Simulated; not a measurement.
## FeGe: which magnetic order is lowest

A self-consistent run ends on one state, which hangs on the start. Several orders of FeGe are therefore started and their energies compared.

Main program and level: unnamed code; PBEsol; plane-wave spin-polarised DFT, collinear, default PAW files, self-consistent single point.

### Step 1. The structure

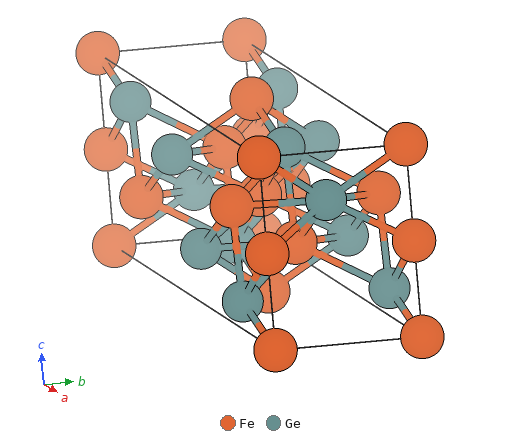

The starting structure, seen slightly off an axis (iron orange, germanium teal). This picture shows the conventional cell, with its axes. Some periodic images of atoms are drawn too.

### Step 2. Run 1 (ferro ++++)

The density is converged from the given moments; the state reached depends on that start.

All moments start parallel, the simplest order.

Contents of input.yaml:

```yaml
crystal:
  lattice:
    - [5.8235100157, -1.9831577966, 0.0]
    - [5.8235100157, 1.9831577966, 0.0]
    - [-1.1951642388, 0.0, 4.746852323]
  atoms:
    - { symbol: Fe, position: [0.0, 0.0, 0.0], spin: 2.8 }
    - { symbol: Fe, position: [0.0, 0.0, 0.5], spin: 2.8 }
    - { symbol: Fe, position: [0.794095, 0.794095, 0.6356799], spin: 2.8 }
    - { symbol: Fe, position: [0.205905, 0.205905, 0.3643201], spin: 2.8 }
    - { symbol: Ge, position: [0.18771449, 0.18771449, 0.84894649] }
    - { symbol: Ge, position: [0.81228551, 0.81228551, 0.15105351] }
    - { symbol: Ge, position: [0.4312626, 0.4312626, 0.70739062] }
    - { symbol: Ge, position: [0.5687374, 0.5687374, 0.29260938] }
magnetization:
  spin_polarized: true
kpoints:
  mp_grid: { grid: [10, 10, 8] }
hamiltonian:
  xc: pbesol
scf:
  occupations: { method: fermi_dirac, width: 0.1 }
  lower_state_search: "off"
checkpoint:
  write: ground.run
  compress: false
  write_wavefunctions: false
  write_every: 100000
output:
  write_density: true
  write_potential: true
  elf: true
  volumetric_format: npy
```

On the command line:

```
$ dft run input.yaml --threads 4 --pin off --max-ram 15360MiB --backend cpu --events-out ev --progress --plain --runs-dir out
```

Numbers of over 12 decimals in the logs are rounded to 6 here.

The program printed:

```text
Engine: dft, aarch64-unknown-linux-gnu
Pseudopotentials: kind: paw
Pseudopotential: Fe, paw, valence charge 16, recommended cutoff 420 eV (normal), Fe.paw
Pseudopotential: Ge, paw, valence charge 14, recommended cutoff 420 eV (normal), Ge.paw
Functional definition: PBEsol
  exchange = pbesol_x
  correlation = pbesol_c
Crystal: 8 atoms, lattice volume = 109.642 Å³
Basis set: ecut = 420 eV, 2169 PW (Γ)
Bands: 79, of which v1, the nominal top of the filled ones, is band 60 counted from 1 (59 counted from 0)
Symmetry: 4 space group operations
Space group: C2/m (ITA 12), of the structure as read, at distance tolerance 4.8e-5 Å
Magnetic group: BNS 12.58 (UNI 65), of the structure as read, at distance tolerance 4.8e-5 Å
k-points: 227 of 800
Non-local potential: Fe, projectors of the file, l = 0: 3, l = 1: 2, l = 2: 3, l = 3: 1
Non-local potential: Ge, projectors of the file, l = 0: 2, l = 1: 2, l = 2: 3, l = 3: 1
PAW form: soft (Blöchl's): semilocal exchange-correlation on the pseudo side does not see the compensation charge
PAW frozen core: Fe, regenerated for the run's functional, and the local potential with it (the file was generated under x = pbe(κ = 0.804, μ = 0.219515), c = pbe(β = 0.066725))
PAW frozen core: Ge, regenerated for the run's functional, and the local potential with it (the file was generated under x = pbe(κ = 0.804, μ = 0.219515), c = pbe(β = 0.066725))
PAW one-centre angular grid: Fe, 590 points (default); XC on 64 Gauss nodes
PAW one-centre angular grid: Ge, 590 points (default); XC on 64 Gauss nodes
Initial density: superposition of atomic densities (chi_scale 0.1, normalization cell)
Starting moments: Σ|m| = 11.2 μB on 4 of 8 sites
Initial wavefunctions: pseudopotential atomic-orbital guess
Functional: x = pbesol(κ = 0.804, μ = 0.123457), c = pbesol(β = 0.046)
SCF iter   1: F=—  HF=-34812.615327 eV  |F-HF|=—  |Δ(HF+E_count)|=         —  Δρ=9.03e-2 (↑3.91e-2 ↓9.03e-2)  dr2=1.45e1  dr2_m=3.32e0  M=6.967 μB ∫|m|=7.774 μB  β_m=0.30  ethr=3.10e-3  ⟨swp⟩=5.5  Hψ=116243  notcnv=0  defer=601
preconditioner: auto → Kerker (q_TF=auto, 2.770 Å⁻¹)  [metal: Δε(μ)=0.001 eV  Ē_g=17.114 eV  σ=0.100 eV  W_gap=0.00  n_scr=36 (ndim 8)  ℏωp=33.3 eV  f_vac=0.000  D(μ)=5.92/eV (n_scr^D=50)]
spin=Collinear: Kerker preconditioning applied to the charge; magnetization (m = ρ↑ − ρ↓) channel mixes plain (no charge-response kernel on spin).
SCF iter   2: F=—  HF=-34811.597138 eV  |F-HF|=—  |Δ(HF+E_count)|=    1.02e0  Δρ=5.57e-2 (↑5.57e-2 ↓4.30e-2)  dr2=5.39e0  dr2_m=1.46e0  M=7.178 μB ∫|m|=7.979 μB  β_m=0.30  ethr=3.10e-3  ⟨swp⟩=2.4  Hψ=52989  notcnv=0  defer=2616
SCF iter   3: F=—  HF=-34811.520132 eV  |F-HF|=—  |Δ(HF+E_count)|=   7.70e-2  Δρ=5.75e-2 (↑4.31e-2 ↓5.75e-2)  dr2=8.25e0  dr2_m=1.32e0  M=6.790 μB ∫|m|=7.715 μB  β_m=0.30  ethr=3.10e-3  ⟨swp⟩=2.1  Hψ=46631  notcnv=0  defer=2529
SCF iter   4: F=—  HF=-34811.045904 eV  |F-HF|=—  |Δ(HF+E_count)|=   4.74e-1  Δρ=3.37e-2 (↑3.02e-2 ↓3.37e-2)  dr2=2.79e0  dr2_m=5.60e-1  M=6.790 μB ∫|m|=7.674 μB  β_m=0.30  ethr=3.10e-3  ⟨swp⟩=2.0  Hψ=43624  notcnv=0  defer=2408
SCF iter   5: F=—  HF=-34810.805876 eV  |F-HF|=—  |Δ(HF+E_count)|=   2.40e-1  Δρ=3.66e-2 (↑2.56e-2 ↓3.66e-2)  dr2=3.36e0  dr2_m=3.44e-1  M=6.750 μB ∫|m|=7.670 μB  β_m=0.30  ethr=2.32e-3  ⟨swp⟩=2.1  Hψ=47660  notcnv=0  defer=2429
SCF iter   6: F=—  HF=-34810.711509 eV  |F-HF|=—  |Δ(HF+E_count)|=   9.44e-2  Δρ=1.40e-2 (↑1.40e-2 ↓1.22e-2)  dr2=7.19e-2  dr2_m=1.56e-1  M=6.703 μB ∫|m|=7.629 μB  β_m=0.30  ethr=2.32e-3  ⟨swp⟩=2.1  Hψ=41850  notcnv=0  defer=2333
SCF iter   7: F=—  HF=-34810.714490 eV  |F-HF|=—  |Δ(HF+E_count)|=   2.98e-3  Δρ=1.36e-2 (↑9.85e-3 ↓1.36e-2)  dr2=4.21e-2  dr2_m=1.35e-1  M=6.555 μB ∫|m|=7.495 μB  β_m=0.30  ethr=5.99e-5  ⟨swp⟩=2.1  Hψ=51503  notcnv=0  defer=2307
SCF iter   8: F=—  HF=-34810.724813 eV  |F-HF|=—  |Δ(HF+E_count)|=   1.03e-2  Δρ=1.04e-2 (↑9.53e-3 ↓1.04e-2)  dr2=3.91e-3  dr2_m=9.92e-2  M=6.478 μB ∫|m|=7.419 μB  β_m=0.30  ethr=3.51e-5  ⟨swp⟩=2.5  Hψ=49561  notcnv=0  defer=2292
SCF iter   9: F=—  HF=-34810.733787 eV  |F-HF|=—  |Δ(HF+E_count)|=   8.97e-3  Δρ=9.77e-3 (↑8.39e-3 ↓9.77e-3)  dr2=5.72e-3  dr2_m=8.20e-2  M=6.385 μB ∫|m|=7.328 μB  β_m=0.30  ethr=3.26e-6  ⟨swp⟩=2.0  Hψ=48298  notcnv=0  defer=2289
SCF iter  10: F=—  HF=-34810.741403 eV  |F-HF|=—  |Δ(HF+E_count)|=   7.62e-3  Δρ=7.91e-3 (↑7.91e-3 ↓7.89e-3)  dr2=7.71e-4  dr2_m=6.25e-2  M=6.318 μB ∫|m|=7.257 μB  β_m=0.30  ethr=3.26e-6  ⟨swp⟩=2.7  Hψ=60832  notcnv=0  defer=2289
[...]
spin-set hold released at iteration 14 (site moments contracting): the magnetisation degrees of freedom join the quasi-Newton model from the next iteration; the mixer history was flushed
[...]
SCF iter  26: F=—  HF=-34810.772170 eV  |F-HF|=—  |Δ(HF+E_count)|=   3.71e-7  Δρ=3.74e-5 (↑1.78e-5 ↓3.74e-5)  dr2=4.09e-6  dr2_m=1.42e-7  M=5.744 μB ∫|m|=6.575 μB  β_m=0.78  ethr=4.21e-9  ⟨swp⟩=2.0  Hψ=53472  notcnv=0  defer=2249
SCF iter  27: F=—  HF=-34810.772170 eV  |F-HF|=—  |Δ(HF+E_count)|=   7.54e-8  Δρ=2.41e-5 (↑9.37e-6 ↓2.41e-5)  dr2=1.51e-6  dr2_m=6.25e-8  M=5.744 μB ∫|m|=6.575 μB  β_m=0.65  ethr=3.41e-9  ⟨swp⟩=1.0  Hψ=33620  notcnv=0  defer=2249
SCF iter  28: F=—  HF=-34810.772170 eV  |F-HF|=—  |Δ(HF+E_count)|=   3.81e-8  Δρ=1.44e-5 (↑7.81e-6 ↓1.44e-5)  dr2=5.45e-7  dr2_m=2.31e-8  M=5.744 μB ∫|m|=6.575 μB  β_m=0.57  ethr=1.26e-9  ⟨swp⟩=1.1  Hψ=33728  notcnv=0  defer=2249
iter 29 met the thresholds in force, and the SCF goes on: an eigenvalue changes by 1.09 meV, over its tolerance of 0.50 meV (output.eigenvalues, Limitations)
SCF iter  29: F=-34810.772170 eV  HF=-34810.772170 eV  |F-HF|=3.48e-8  |Δ(HF+E_count)|=   1.52e-8  Δρ=3.35e-6 (↑2.46e-6 ↓3.35e-6)  dr2=3.71e-8  dr2_m=1.58e-9  M=5.744 μB ∫|m|=6.575 μB  β_m=0.73  ethr=8.33e-11  ⟨swp⟩=7.4  Hψ=104650  notcnv=0
iter 30 met the thresholds in force, and the SCF goes on: an eigenvalue changes by 0.65 meV, over its tolerance of 0.50 meV (output.eigenvalues, Limitations)
SCF iter  30: F=-34810.772170 eV  HF=-34810.772170 eV  |F-HF|=1.02e-8  |Δ(HF+E_count)|=  7.28e-11  Δρ=1.91e-6 (↑1.14e-6 ↓1.91e-6)  dr2=1.04e-8  dr2_m=2.11e-10  M=5.744 μB ∫|m|=6.575 μB  β_m=1.00  ethr=3.09e-11  ⟨swp⟩=1.0  Hψ=71297  notcnv=0
Mixer restart at iter 30: flushing history
SCF iter  31: F=-34810.772166 eV  HF=-34810.772170 eV  |F-HF|=4.79e-6  |Δ(HF+E_count)|=   1.93e-7  Δρ=4.02e-5 (↑2.09e-5 ↓4.02e-5)  dr2=4.93e-6  dr2_m=1.02e-7  M=5.744 μB ∫|m|=6.575 μB  β_m=1.00  ethr=8.66e-12  ⟨swp⟩=3.0  Hψ=65964  notcnv=0  κ⁻¹=1.0e0(r=1)
SCF iter  32: F=-34810.772170 eV  HF=-34810.772170 eV  |F-HF|=9.15e-8  |Δ(HF+E_count)|=   1.85e-7  Δρ=5.06e-6 (↑4.05e-6 ↓5.06e-6)  dr2=9.50e-8  dr2_m=6.98e-10  M=5.744 μB ∫|m|=6.575 μB  ethr=8.66e-12  ⟨swp⟩=1.0  Hψ=102162  notcnv=0
SCF 1 converged in 32 iterations: F = -34810.772170 eV  dr2 = 9.50e-8
  greatest PAW one-centre occupation: 1.002 electrons in one spin orbital (limit 2), on the Fe atom at site 3 (counted from 0), in its partial waves of l = 1
SCF converged after 32 iterations
an eigenvalue changed by more than its tolerance at an iteration that met the thresholds in force, so the SCF went on 2 times, its first undamped step at iteration 30: the last check found none over its tolerance
Magnetization: 5.7439 μB (62.8719 up, 57.1281 down)
Absolute magnetization: 6.5786 μB (∫|ρ↑−ρ↓|, with the PAW one-centre terms)
Spin contamination: 0.1675 ħ² per cell (⟨S²⟩ above its minimum at these occupations)
Per-site moments (μB) at R_I (Å): [(1.413509, 1.009594), (1.110213, 0.999745), (1.748483, 1.003475), (1.748483, 1.003475), (-0.047576, 0.999745), (-0.047576, 0.999745), (-0.046395, 1.010525), (-0.046395, 1.010525)]
Free energy (F): -34810.772170 eV
Harris-Foulkes:  -34810.772170 eV  (|F-HF|=9.15e-8)
Internal energy: -34810.574428 eV  (E = F + TS)
E sigma→0 (E₀):  -34810.673299 eV
Entropy (-TS):   -0.197743 eV (-24.718 meV/atom)
Fermi energy:    15.493335 eV
--- Per-component energies (eV) ---
  E_band       = -1261.629293
  E_kinetic    = 1866.128373
  E_local      = -17728.590941  (includes V_loc(G=0)·N_el)
  E_nonlocal   = 2559.221774
  E_hartree    = 7680.213769
  E_xc         = -773.705088
  E_vxc        = -871.963947  (∫ρ·V_xc dr)
  E_paw        = -13258.410438  (= ΣΔE_a)
  E_vpaw       = -2446.886550  (= ΣTr[D̂ρ^β])
  E_aug_tail   = 0.004597  (compensation charges beyond the density's cutoff)
  E_ewald      = -15159.825026
  E_core_change = 4.388552  (= ΣΔE_core)
  E_smearing   = -0.197743  (= −TS)
  E_closure    = -0.000000  (closes the sum)
  Σ components = -34810.772170   (vs F -34810.772170, Δ=0.00e0)
--- Band table (eV; the first three rows and the last of 454) ---
  k-point 0 ↑: bands = [... 56 lower, 14.1445, 14.1655, 14.5571, 14.5938, 15.0998, 15.5701, 15.7195, 15.7337, ... 15 higher]
  k-point 1 ↑: bands = [... 56 lower, 14.1646, 14.3398, 14.4690, 14.7234, 15.0708, 15.5492, 15.8709, 15.9942, ... 15 higher]
  k-point 2 ↑: bands = [... 56 lower, 14.1024, 14.3567, 14.3991, 14.9600, 14.9941, 15.6952, 15.8032, 16.2127, ... 15 higher]
  k-point 226 ↓: bands = [... 56 lower, 15.3277, 15.5521, 15.6973, 16.2388, 16.6635, 16.8781, 16.9539, 17.3513, ... 15 higher]
```

Run time: 2.6 min. Hardware: 4 threads of Arm Neoverse V2, shared host; peak memory 2.4 GiB; 10 min of CPU time.

Site moment by atom:

| atom | site moment (μB) |
| --- | --- |
| Fe1 | 1.41 |
| Fe2 | 1.11 |
| Fe3 | 1.75 |
| Fe4 | 1.75 |
| Ge5 | -0.05 |
| Ge6 | -0.05 |
| Ge7 | -0.05 |
| Ge8 | -0.05 |

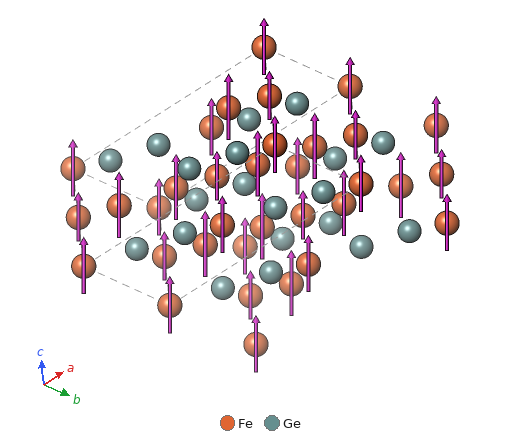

Site moment as arrows, the longest 1.75 μB. Up and down stand for the sign. Arrows give size and sign along the axis of quantisation, drawn up and down the page. 1×2×1 conventional cells are drawn. Some periodic images of atoms are drawn too.

The run ends ferromagnetic, with moments up to 1.75 μB.

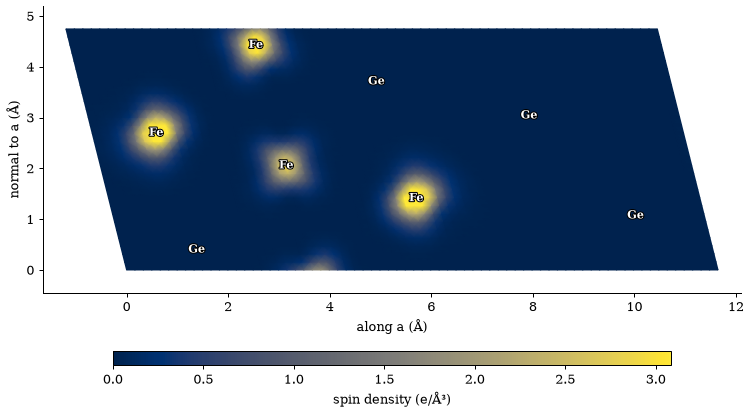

Spin density in the ac plane of the conventional cell at fractional y = 0.000, with atoms of Fe and Ge within 0.2 Å of it. The map starts off the cell's origin, so that atoms lie inside it.

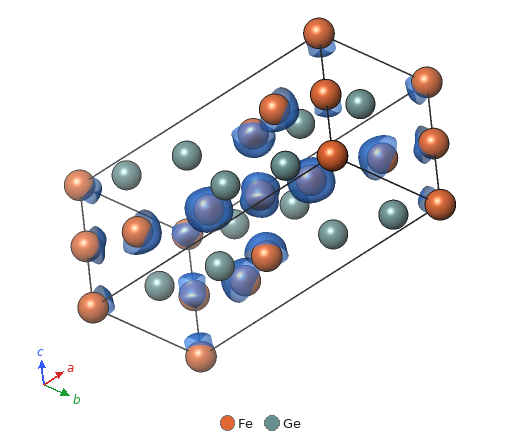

Surface of spin density = 0.31 e/Å³, which holds about 70 % of the integral of its size.

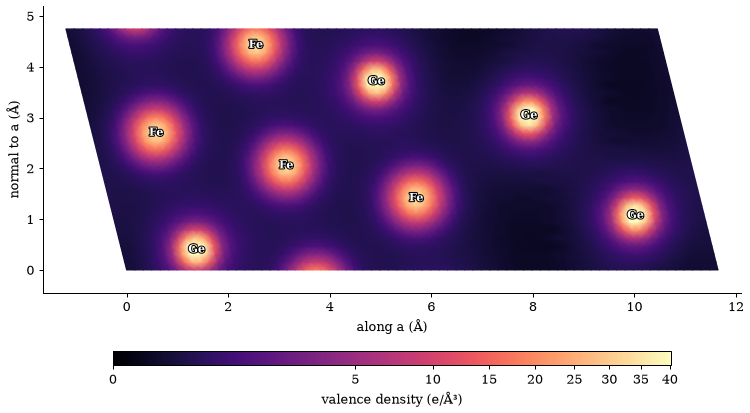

Valence density in the ac plane of the conventional cell at fractional y = 0.000, with atoms of Fe and Ge within 0.2 Å of it. It is the smooth field of the valence electrons, not physical close to the nuclei. The map starts off the cell's origin, so that atoms lie inside it. The colour scale is stretched toward low values.

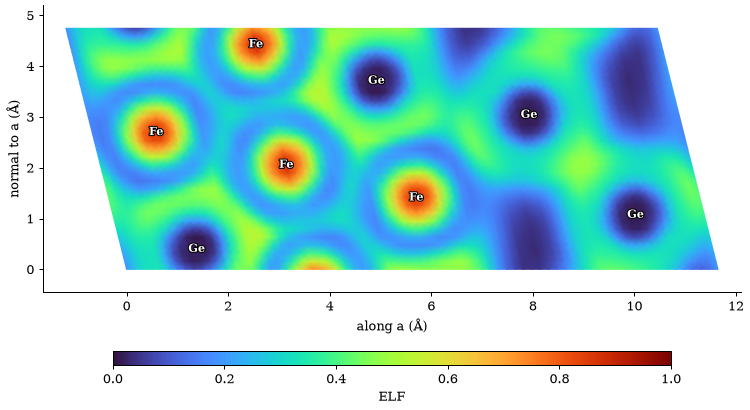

ELF in the ac plane of the conventional cell at fractional y = 0.000, with atoms of Fe and Ge within 0.2 Å of it. It is the smooth field of the valence electrons, not physical close to the nuclei. The map starts off the cell's origin, so that atoms lie inside it.

(Continued in part 2 of 2.)

[Logs and program files are shortened in this print: banners, set-up blocks, solver, clock and traceback lines can be left out without a mark of their own.]

[Logs are printed without paths, hosts, clocks, repeated set-up lines and the standing remarks that a program may print on its own settings, such as how far it seeks lower states.]

[Hosts, paths, dates, database ids (printed as entryN), source tags and the programs' standing remarks are cut or masked in the printed files.]

[Where a cell is said to come from a database of computed structures, the database is the Materials Project.]
